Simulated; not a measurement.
## Run report: CsAs$_{3}$, single-point calculation

- system: CsAs$_{3}$ (Fm-3m, 4 atoms in the cell)
- method: DFT, PBE, dispersion d4, plane waves, PAW, no spin polarisation

The structure was made by a generator, so it may or may not be a known phase. Figures and captions count atoms from 1; the log counts them from 0 in places.

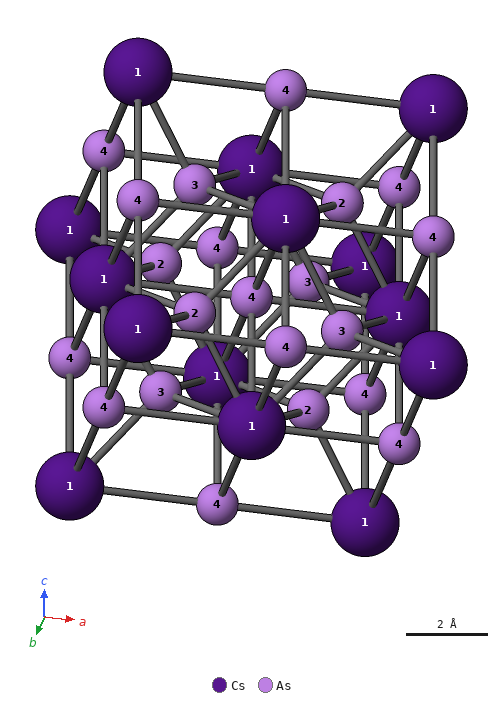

The structure (ball-and-stick view of the cell 4 times as large as that of the calculation, set on its symmetry axes, seen at an oblique angle; atoms are numbered from 1 in the order of the input). An atom can appear more than once, as a periodic image.

The input:
```yaml
crystal:
  lattice:
    - [0.0, 3.7493262409, 3.7493262409]
    - [3.7493262409, 0.0, 3.7493262409]
    - [3.7493262409, 3.7493262409, 0.0]
  atoms:
    - { symbol: Cs, position: [0.0, 0.0, 0.0] }
    - { symbol: As, position: [0.25, 0.25, 0.25] }
    - { symbol: As, position: [0.75, 0.75, 0.75] }
    - { symbol: As, position: [0.5, 0.5, 0.5] }
basis:
  ecutwfc: 420
kpoints:
  mp_grid: { grid: [10, 10, 10] }
hamiltonian:
  xc: pbe
  dispersion: d4
scf:
  occupations: { method: gaussian, width: 0.1 }
  initial_density: { chi_scale: 0.0 }
output:
  forces: true
  eigenvalues: true
  stress: true
```

Command:
```bash
dft run input.yaml --threads 1 --pin off --max-ram 2560MiB --backend cpu --events-out ev --progress --plain --runs-dir out
```

Output:
```
Engine: dft, aarch64-unknown-linux-gnu
Pseudopotentials: kind: paw
Pseudopotential: Cs, paw, valence charge 9, recommended cutoff 420 eV (normal), Cs.paw
Pseudopotential: As, paw, valence charge 15, recommended cutoff 420 eV (normal), As.paw
Functional definition: PBE
  parameter kappa = 0.804
  parameter beta = 0.06672455060314922
  exchange = pbe_x(kappa = kappa, mu = beta*pi^2/3)
  correlation = pbe_c(beta = beta)
Crystal: 4 atoms, lattice volume = 105.412 Å³
Basis set: ecut = 420 eV, 2085 PW (Γ), exchange–correlation on 72×72×72 points (8 copies of the dense FFT grid, shifted against one another)
Bands: 33, of which v1, the nominal top of the filled ones, is band 27 counted from 1 (26 counted from 0)
Symmetry: 48 space group operations
Space group: Fm-3m (ITA 225), of the structure as read, at distance tolerance 4.7e-5 Å
k-points: 47 of 1000
Non-local potential: Cs, projectors of the file, l = 0: 3, l = 1: 2, l = 2: 2, l = 3: 2
Non-local potential: As, projectors of the file, l = 0: 2, l = 1: 2, l = 2: 3, l = 3: 1
PAW form: soft (Blöchl's): semilocal exchange-correlation on the pseudo side does not see the compensation charge
PAW one-centre angular grid: Cs, 194 points (default); XC on 64 Gauss nodes
PAW one-centre angular grid: As, 590 points (default); XC on 64 Gauss nodes
Initial density: superposition of atomic densities (chi_scale 0, normalization cell)
Initial wavefunctions: pseudopotential atomic-orbital guess
Functional: x = pbe(κ = 0.804, μ = 0.2195149727645171), c = pbe(β = 0.06672455060314922)
SCF iter   1: F=—  HF=-20238.153614 eV  |F-HF|=—  |Δ(HF+E_count)|=         —  Δρ=1.44e-2  dr2=4.86e-1  ethr=3.10e-3  ⟨swp⟩=6.9  Hψ=6206  notcnv=0
preconditioner: auto → Kerker (q_TF=auto, 2.440 Å⁻¹)  [metal: Δε(μ)=0.002 eV  Ē_g=8.507 eV  σ=0.100 eV  W_gap=0.01  n_scr=26 (ndim 8)  ℏωp=17.0 eV  f_vac=0.000  D(μ)=3.40/eV (n_scr^D=26)]
SCF iter   2: F=—  HF=-20238.087604 eV  |F-HF|=—  |Δ(HF+E_count)|=   6.60e-2  Δρ=9.63e-3  dr2=2.14e-1  ethr=9.01e-4  ⟨swp⟩=1.8  Hψ=1971  notcnv=0  defer=46
SCF iter   3: F=—  HF=-20238.041875 eV  |F-HF|=—  |Δ(HF+E_count)|=   4.57e-2  Δρ=1.46e-3  dr2=2.03e-3  ethr=3.97e-4  ⟨swp⟩=2.0  Hψ=2113  notcnv=0  defer=46
SCF iter   4: F=—  HF=-20238.040559 eV  |F-HF|=—  |Δ(HF+E_count)|=   1.32e-3  Δρ=8.68e-4  dr2=1.15e-3  ethr=3.75e-6  ⟨swp⟩=2.0  Hψ=2748  notcnv=0  defer=46
SCF iter   5: F=—  HF=-20238.040619 eV  |F-HF|=—  |Δ(HF+E_count)|=   6.00e-5  Δρ=3.43e-4  dr2=2.49e-4  ethr=2.13e-6  ⟨swp⟩=2.0  Hψ=1991  notcnv=0  defer=46
SCF iter   6: F=—  HF=-20238.040560 eV  |F-HF|=—  |Δ(HF+E_count)|=   5.96e-5  Δρ=9.25e-5  dr2=1.63e-5  ethr=4.61e-7  ⟨swp⟩=2.0  Hψ=2531  notcnv=0  defer=46
SCF iter   7: F=—  HF=-20238.040560 eV  |F-HF|=—  |Δ(HF+E_count)|=   3.52e-7  Δρ=5.22e-5  dr2=7.29e-6  ethr=3.01e-8  ⟨swp⟩=2.0  Hψ=2541  notcnv=0  defer=48
SCF iter   8: F=-20238.040558 eV  HF=-20238.040558 eV  |F-HF|=3.99e-9  |Δ(HF+E_count)|=   2.18e-6  Δρ=8.43e-6  dr2=8.23e-8  ethr=1.85e-10  ⟨swp⟩=7.7  Hψ=7770  notcnv=0
SCF 1 converged in 8 iterations: F = -20238.040558 eV  dr2 = 8.23e-8
  greatest PAW one-centre occupation: 0.999 electrons in one spin orbital (limit 2), on the As atom at site 3 (counted from 0), in its partial waves of l = 2
```

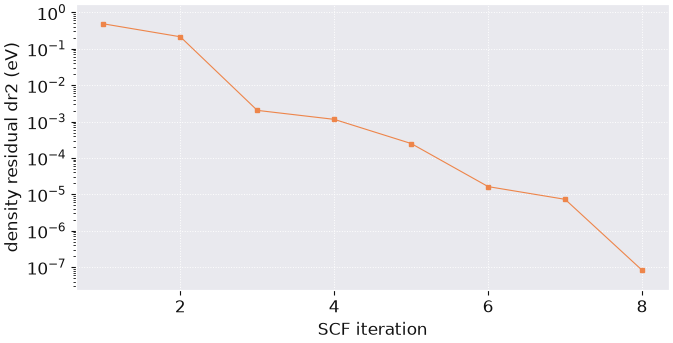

Convergence of the self-consistent field: density residual dr2 against the SCF iteration. The residual falls at every step.

```
SCF converged after 8 iterations
Free energy (F): -20238.040558 eV
Harris-Foulkes:  -20238.040558 eV  (|F-HF|=3.99e-9)
Internal energy: -20238.023584 eV  (E = F + TS)
E sigma→0 (E₀):  -20238.032071 eV
Entropy (-TS):   -0.016974 eV (-4.244 meV/atom)
Fermi energy:    8.891829 eV
--- Per-component energies (eV) ---
  E_band       = -762.483357
  E_kinetic    = 447.143205
  E_local      = -5517.309750  (includes V_loc(G=0)·N_el)
  E_nonlocal   = -1983.430264
  E_hartree    = 2985.834924
  E_xc         = -410.255709
  E_vxc        = -361.793917  (∫ρ·V_xc dr)
  E_paw        = -10568.592062  (= ΣΔE_a)
  E_vpaw       = 681.247930  (= ΣTr[D̂ρ^β])
  E_aug_tail   = 0.000023  (compensation charges beyond the density's cutoff)
  E_ewald      = -5190.133902
  E_disp       = -1.280050  (pairwise vdW)
  E_smearing   = -0.016974  (= −TS)
  E_closure    = 0.000000  (closes the sum)
  Σ components = -20238.040558   (vs F -20238.040558, Δ=0.00e0)
--- Forces (eV/Å), atoms counted from 1 ---
  atom   1  Cs    -0.00000000     0.00000000     0.00000000
  atom   2  As    -0.00000000     0.00000000     0.00000000
  atom   3  As    -0.00000000    -0.00000000     0.00000000
  atom   4  As     0.00000000    -0.00000000    -0.00000000
  max |Σ_I F_I| component: 1.04e-17 eV/Å
--- Stress (GPa, compression-positive) ---
       -1.829805      -0.000000       0.000000
       -0.000000      -1.829805       0.000000
        0.000000       0.000000      -1.829805
  P = ⅓ Tr σ = -1.8298 GPa (-18.298 kbar)
--- Band table (eV; the first three rows and the last of 47) ---
  k-point 0: bands = ["-27.1304", "-27.1304", "-27.1263", "-27.1263", "-27.1263", "-26.7684", "-26.7684", "-26.7684", "-26.7670", "-26.7670", "-26.7670", "-26.7669", "-26.7669", "-26.7630", "-26.7630", "-12.1746", "-2.8653", "-0.3692", "0.5350", "0.7272", "0.7272", "0.7272", "6.4184", "6.4184", "6.4184", "7.0133", "7.0133", "7.0133", "11.2176", "11.2176", "11.2176", "12.0684", "12.0684"]
  k-point 1: bands = ["-27.1304", "-27.1304", "-27.1263", "-27.1263", "-27.1263", "-26.7683", "-26.7683", "-26.7683", "-26.7670", "-26.7670", "-26.7670", "-26.7668", "-26.7668", "-26.7631", "-26.7631", "-12.1705", "-2.8604", "-0.4294", "0.4047", "0.7163", "0.7163", "0.8206", "6.3248", "6.3608", "6.3608", "7.0930", "7.0930", "7.5693", "10.7948", "11.1394", "11.1394", "12.3298", "12.3298"]
  k-point 2: bands = ["-27.1304", "-27.1304", "-27.1263", "-27.1263", "-27.1263", "-26.7682", "-26.7682", "-26.7682", "-26.7672", "-26.7671", "-26.7671", "-26.7665", "-26.7665", "-26.7634", "-26.7634", "-12.1595", "-2.8373", "-0.6330", "0.1738", "0.6886", "0.6886", "1.0270", "6.1993", "6.1993", "6.5123", "7.3531", "7.3531", "8.5841", "9.9446", "10.9392", "10.9392", "13.0139", "13.0139"]
  k-point 46: bands = ["-27.1304", "-27.1304", "-27.1264", "-27.1263", "-27.1263", "-26.7682", "-26.7680", "-26.7677", "-26.7676", "-26.7674", "-26.7672", "-26.7663", "-26.7659", "-26.7641", "-26.7637", "-12.1169", "-1.9976", "-1.6405", "-1.5578", "0.7038", "1.1907", "1.6752", "5.2247", "6.7956", "7.4131", "8.2634", "9.3511", "9.6689", "10.1509", "10.3995", "10.5448", "14.5276", "15.0312"]
```

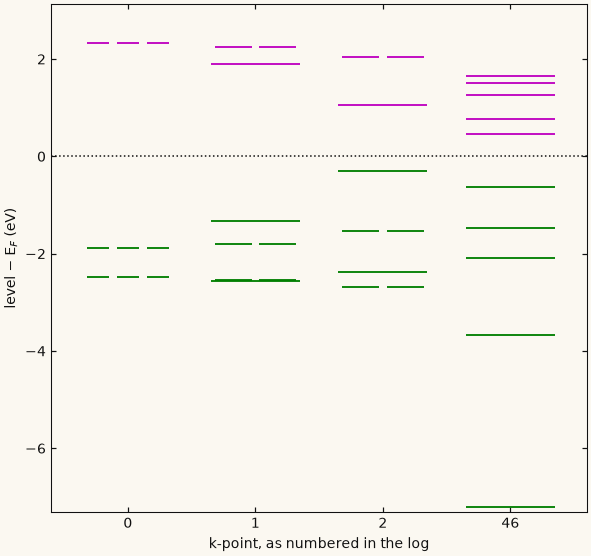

Kohn–Sham levels near the Fermi level (dotted) at the few k-points that the log prints; levels within 0.02 eV of each other stand side by side. The system is metallic on the full mesh.

Summary:

- outcome: converged
- space group (tolerance 0.01 Å): Fm-3m (225)
- electrons treated: 54
- free energy: −20238.0406 eV
- Fermi energy: 8.892 eV
- gap on the k-point mesh: none (metallic)
- pressure: −1.83 GPa
- largest force (length of the vector): under 0.001 eV/Å
- hardware: 1 thread of Arm Neoverse N1, 16 GiB of memory available, shared host
- wall time: 19 s
- peak memory: 0.41 GiB

Settings chosen away from the usual ones: hamiltonian.dispersion set to d4; scf.initial_density.chi_scale set to 0.0.
